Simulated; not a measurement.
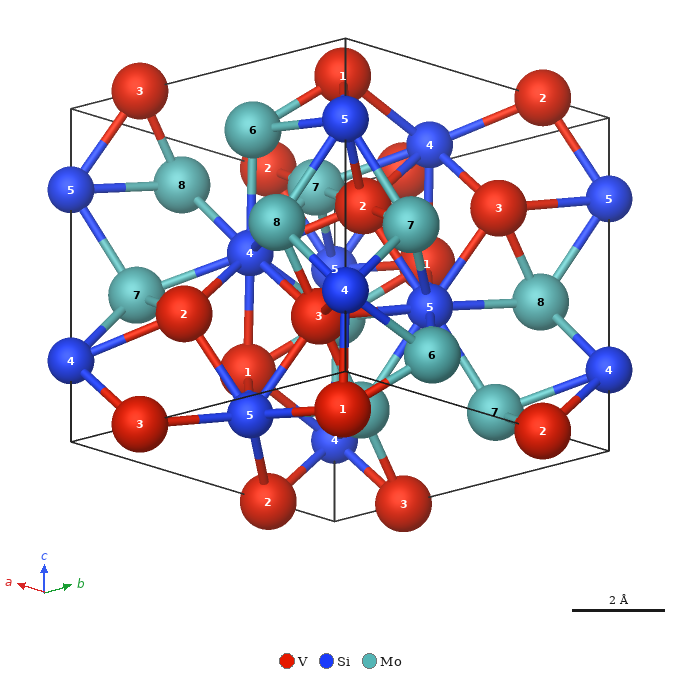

The structure as given in the input (ball-and-stick view of the cell 3 times as large as that of the calculation, set on its symmetry axes, seen at an oblique angle; atoms are numbered from 1 in the order of the input). An atom can appear more than once, as a periodic image.

Single-point calculation of V3Mo3Si2

The run: single-point calculation of V3Mo3Si2 (R32, 8 atoms in the cell). Method and program: DFT LDA, scalar-relativistic, plane waves, PAW, no spin polarisation.

The structure derives from a Materials Project entry. Figures and captions count atoms from 1; the log counts them from 0 in places.

### The input
```yaml
crystal:
  lattice:
    - [3.3809026707, 1.951965067, 2.759347693]
    - [-3.3809026707, 1.951965067, 2.759347693]
    - [0.0, -3.9039301341, 2.759347693]
  atoms:
    - { symbol: V, position: [0.74874057, 0.0, 0.25125943] }
    - { symbol: V, position: [0.25125943, 0.74874057, 0.0] }
    - { symbol: V, position: [0.0, 0.25125943, 0.74874057] }
    - { symbol: Si, position: [0.24323709, 0.24323709, 0.24323709] }
    - { symbol: Si, position: [0.75676291, 0.75676291, 0.75676291] }
    - { symbol: Mo, position: [0.74950129, 0.5, 0.25049871] }
    - { symbol: Mo, position: [0.25049871, 0.74950129, 0.5] }
    - { symbol: Mo, position: [0.5, 0.25049871, 0.74950129] }
basis:
  ecutwfc: 420
  fft_grid_basis: typed
kpoints:
  mp_grid: { grid: [9, 9, 9] }
hamiltonian:
  xc: lda
  pseudopotentials: { kind: paw }
scf:
  occupations: { method: gaussian, width: 0.05 }
output:
  forces: true
  stress: true
  eigenvalues: true
  bader: true
  write_density: true
  volumetric_format: npy
```

Launched with:
```bash
dft run input.yaml --threads 2 --pin off --max-ram 4096MiB --backend cpu --events-out ev --progress --plain --runs-dir out
```

### What the program printed
```
Engine: dft, aarch64-unknown-linux-gnu
Pseudopotentials: kind: paw
Pseudopotential: V, paw, valence charge 13, recommended cutoff 420 eV (normal), V.paw
Pseudopotential: Si, paw, valence charge 4, recommended cutoff 420 eV (normal), Si.paw
Pseudopotential: Mo, paw, valence charge 14, recommended cutoff 420 eV (normal), Mo.paw
Functional definition: SPW92
  exchange = slater_x
  correlation = pw_c
Crystal: 8 atoms, lattice volume = 109.260 Å³
Basis set: ecut = 420 eV, 2103 PW (Γ)
Bands: 54, of which v1, the nominal top of the filled ones, is band 45 counted from 1 (44 counted from 0)
Symmetry: 6 space group operations
Space group: R32 (ITA 155), of the structure as read, at distance tolerance 4.8e-5 Å
k-points: 85 of 729 (time reversal used)
Non-local potential: V, projectors of the file, l = 0: 3, l = 1: 2, l = 2: 3, l = 3: 1
Non-local potential: Si, projectors of the file, l = 0: 2, l = 1: 2, l = 2: 2
Non-local potential: Mo, projectors of the file, l = 0: 3, l = 1: 2, l = 2: 2, l = 3: 1
PAW form: soft (Blöchl's): semilocal exchange-correlation on the pseudo side does not see the compensation charge
PAW frozen core: V, regenerated for the run's functional, and the local potential with it (the file was generated under x = pbe(κ = 0.804, μ = 0.2195149727645171), c = pbe(β = 0.06672455060314922))
PAW frozen core: Si, regenerated for the run's functional, and the local potential with it (the file was generated under x = pbe(κ = 0.804, μ = 0.2195149727645171), c = pbe(β = 0.06672455060314922))
PAW frozen core: Mo, regenerated for the run's functional, and the local potential with it (the file was generated under x = pbe(κ = 0.804, μ = 0.2195149727645171), c = pbe(β = 0.06672455060314922))
PAW one-centre angular grid: V, 590 points (default); XC on 64 Gauss nodes
PAW one-centre angular grid: Si, 110 points (default); XC on 64 Gauss nodes
PAW one-centre angular grid: Mo, 590 points (default); XC on 64 Gauss nodes
Initial density: superposition of atomic densities (neutral atoms: chi_scale 0, normalization atom), corrected by the library's trained network
Initial wavefunctions: pseudopotential atomic-orbital guess
Functional: x = slater, c = lda
SCF iter   1: F=—  HF=-24331.399955 eV  |F-HF|=—  |Δ(HF+E_count)|=         —  Δρ=9.25e-3  dr2=7.46e-2  ethr=1.77e-3  ⟨swp⟩=6.1  Hψ=16014  notcnv=0  defer=1
preconditioner: auto → Kerker (q_TF=auto, 2.637 Å⁻¹)  [metal: Δε(μ)=0.008 eV  Ē_g=4.682 eV  σ=0.050 eV  W_gap=0.08  n_scr=32 (ndim 8)  ℏωp=22.7 eV  f_vac=0.000  D(μ)=3.64/eV (n_scr^D=26)]
SCF iter   2: F=—  HF=-24331.389538 eV  |F-HF|=—  |Δ(HF+E_count)|=   1.04e-2  Δρ=4.68e-3  dr2=2.03e-2  ethr=8.39e-5  ⟨swp⟩=2.0  Hψ=6331  notcnv=0  defer=162
SCF iter   3: F=—  HF=-24331.385619 eV  |F-HF|=—  |Δ(HF+E_count)|=   3.92e-3  Δρ=8.17e-4  dr2=9.96e-4  ethr=2.28e-5  ⟨swp⟩=2.8  Hψ=7985  notcnv=0  defer=162
SCF iter   4: F=—  HF=-24331.385439 eV  |F-HF|=—  |Δ(HF+E_count)|=   1.80e-4  Δρ=1.99e-4  dr2=3.72e-5  ethr=1.12e-6  ⟨swp⟩=2.0  Hψ=5760  notcnv=0  defer=162
SCF iter   5: F=—  HF=-24331.385405 eV  |F-HF|=—  |Δ(HF+E_count)|=   3.40e-5  Δρ=5.90e-5  dr2=3.82e-6  ethr=4.18e-8  ⟨swp⟩=2.0  Hψ=5997  notcnv=0  defer=167
SCF iter   6: F=—  HF=-24331.385405 eV  |F-HF|=—  |Δ(HF+E_count)|=   7.97e-7  Δρ=1.18e-5  dr2=1.61e-7  ethr=4.29e-9  ⟨swp⟩=2.0  Hψ=6031  notcnv=0  defer=168
SCF iter   7: F=-24331.385405 eV  HF=-24331.385405 eV  |F-HF|=8.63e-9  |Δ(HF+E_count)|=   1.13e-8  Δρ=3.45e-6  dr2=1.26e-8  ethr=1.12e-10  ⟨swp⟩=8.8  Hψ=15342  notcnv=0
SCF 1 converged in 7 iterations: F = -24331.385405 eV  dr2 = 1.26e-8
  greatest PAW one-centre occupation: 1.000 electrons in one spin orbital (limit 2), on the V atom at site 2 (counted from 0), in its partial waves of l = 0
```

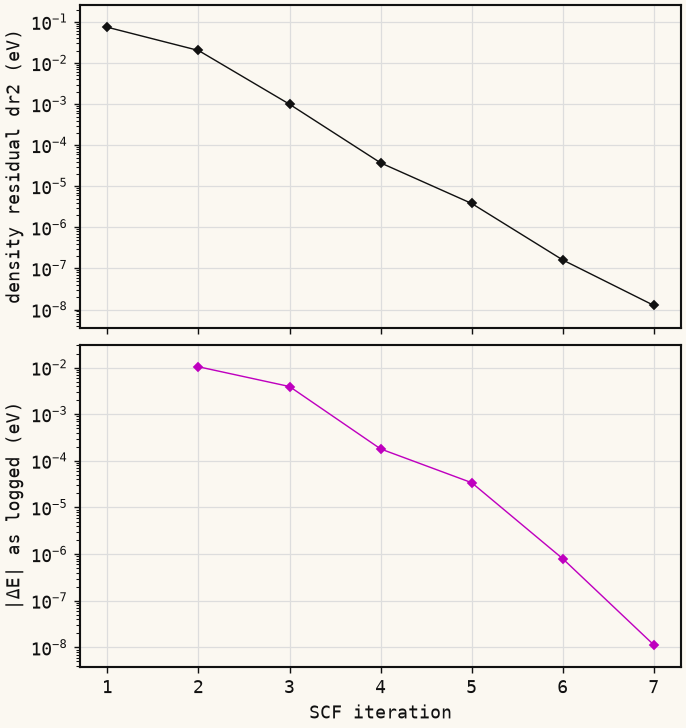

Convergence of the self-consistent field: density residual dr2 and size of the energy change against the SCF iteration. The residual falls at every step.

```
SCF converged after 7 iterations
Free energy (F): -24331.385405 eV
Harris-Foulkes:  -24331.385405 eV  (|F-HF|=8.63e-9)
Internal energy: -24331.380591 eV  (E = F + TS)
E sigma→0 (E₀):  -24331.382998 eV
Entropy (-TS):   -0.004813 eV (-0.602 meV/atom)
Fermi energy:    17.675591 eV
--- Per-component energies (eV) ---
  E_band       = -593.580217
  E_kinetic    = 2430.540991
  E_local      = -5854.434111  (includes V_loc(G=0)·N_el)
  E_nonlocal   = 373.831606
  E_hartree    = 2393.946674
  E_xc         = -1052.113666
  E_vxc        = -1284.483637  (∫ρ·V_xc dr)
  E_paw        = -13427.275027  (= ΣΔE_a)
  E_vpaw       = -1046.935653  (= ΣTr[D̂ρ^β])
  E_aug_tail   = 0.000811  (compensation charges beyond the density's cutoff)
  E_ewald      = -9198.503428
  E_core_change = 2.625559  (= ΣΔE_core)
  E_smearing   = -0.004813  (= −TS)
  E_closure    = -0.000000  (closes the sum)
  Σ components = -24331.385405   (vs F -24331.385405, Δ=0.00e0)
--- Forces (eV/Å), atoms counted from 1 ---
  atom   1  V     -0.01144141    -0.01981711    -0.00000000
  atom   2  V      0.02288283     0.00000000     0.00000000
  atom   3  V     -0.01144141     0.01981711     0.00000000
  atom   4  Si     0.00000000     0.00000000    -0.00117214
  atom   5  Si     0.00000000    -0.00000000     0.00117214
  atom   6  Mo    -0.01073935    -0.01860110    -0.00000000
  atom   7  Mo     0.02147870     0.00000000     0.00000000
  atom   8  Mo    -0.01073935     0.01860110     0.00000000
  max |Σ_I F_I| component: 9.71e-17 eV/Å
--- Stress (GPa, compression-positive) ---
       -9.371732       0.000000       0.000000
        0.000000      -9.371732       0.000000
        0.000000       0.000000      -9.463352
  P = ⅓ Tr σ = -9.4023 GPa (-94.023 kbar)
--- Band table (eV; the first three rows and the last of 85) ---
  k-point 0: bands = ["-45.6477", "-45.6099", "-45.6099", "-42.7388", "-42.6668", "-42.6668", "-20.2541", "-20.2541", "-20.1552", "-19.8496", "-19.8296", "-19.8296", "-19.6968", "-19.6968", "-19.6616", "-17.0599", "-16.9839", "-16.9839", "-16.7815", "-16.7815", "-16.6885", "-16.6871", "-16.6871", "-16.6331", "7.5329", "9.4156", "13.2354", "13.2354", "13.2449", "13.6205", "13.6205", "13.7058", "14.2152", "14.2152", "14.7287", "15.2370", "15.2549", "15.2549", "15.4363", "16.3942", "16.3942", "16.7921", "17.0214", "17.0214", "19.3481", "19.3579", "19.3579", "20.2443", "20.2443", "20.4079", "20.4392", "20.4392", "20.4934", "20.4934"]
  k-point 1: bands = ["-45.6467", "-45.6124", "-45.6077", "-42.7381", "-42.6730", "-42.6627", "-20.2533", "-20.2387", "-20.1478", "-19.8499", "-19.8390", "-19.8144", "-19.7013", "-19.6930", "-19.6635", "-17.0608", "-17.0138", "-16.9506", "-16.8084", "-16.7783", "-16.7002", "-16.6886", "-16.6832", "-16.6384", "7.6143", "9.3863", "13.2188", "13.2447", "13.3466", "13.4075", "13.6970", "13.7310", "14.1054", "14.4318", "14.8047", "15.1114", "15.2280", "15.2675", "15.5332", "16.3085", "16.5216", "16.8040", "16.9916", "17.1398", "19.2086", "19.2986", "19.3172", "20.0613", "20.1563", "20.3216", "20.3504", "20.3910", "20.4517", "20.4966"]
  k-point 2: bands = ["-45.6438", "-45.6155", "-45.6055", "-42.7364", "-42.6801", "-42.6607", "-20.2497", "-20.2194", "-20.1085", "-19.8506", "-19.8442", "-19.7940", "-19.7069", "-19.6900", "-19.6689", "-17.0632", "-17.0387", "-16.9166", "-16.8766", "-16.7907", "-16.7141", "-16.6880", "-16.6776", "-16.6498", "7.8460", "9.3016", "12.9154", "13.2036", "13.3470", "13.4333", "13.8075", "13.8300", "14.0934", "14.8209", "14.9330", "15.0576", "15.2349", "15.3258", "15.6651", "16.2626", "16.5922", "16.8102", "17.0005", "17.2787", "18.7381", "19.1811", "19.1954", "19.8322", "19.9676", "20.0443", "20.1643", "20.1716", "20.3766", "20.4217"]
  k-point 84: bands = ["-45.6195", "-45.6162", "-45.6127", "-42.7102", "-42.7013", "-42.6945", "-20.0094", "-20.0069", "-19.9992", "-19.8401", "-19.8318", "-19.7258", "-19.7166", "-19.7011", "-19.6921", "-17.1918", "-17.0892", "-17.0818", "-17.0519", "-16.8879", "-16.7780", "-16.7401", "-16.7055", "-16.6998", "9.4939", "9.5074", "13.0349", "13.2008", "13.2625", "13.6458", "13.7888", "13.9528", "15.0961", "15.1223", "15.2727", "15.5960", "15.7911", "15.9697", "16.5520", "16.6556", "16.7387", "16.9603", "16.9802", "17.0024", "17.0430", "17.4842", "17.6496", "17.7319", "19.2796", "19.3193", "19.4038", "19.5031", "19.6082", "19.6447"]
--- Bader charges: 8 sites ---
  site symbol  charge [e]  shift [e]
     0      V      0.6343     0.0023
     1      V      0.6343     0.0023
     2      V      0.6343     0.0023
     3     Si     -0.6838     0.0030
     4     Si     -0.6838     0.0030
     5     Mo     -0.1784     0.0003
     6     Mo     -0.1784     0.0003
     7     Mo     -0.1784     0.0003
  estimated error of the sums over rays = 7.7e-4 e
```

### Results in brief

```csv
quantity,value
outcome,converged
space group (tolerance 0.01 Å),R32 (155)
electrons treated,89
free energy,−24331.3854 eV
Fermi energy,17.676 eV
gap on the k-point mesh,none (metallic)
pressure,−9.40 GPa
largest force (length of the vector),0.023 eV/Å
hardware,"2 threads of Arm Neoverse N1, 98 GiB of memory available, shared host"
wall time,98 s (CPU time 3.2 min)
peak memory,0.6 GiB
```

### Notes

The run has no spin polarisation, so a magnetic state may lie lower. The cell is under a tension of 9.4 GPa at this level, so it is not at its equilibrium volume.
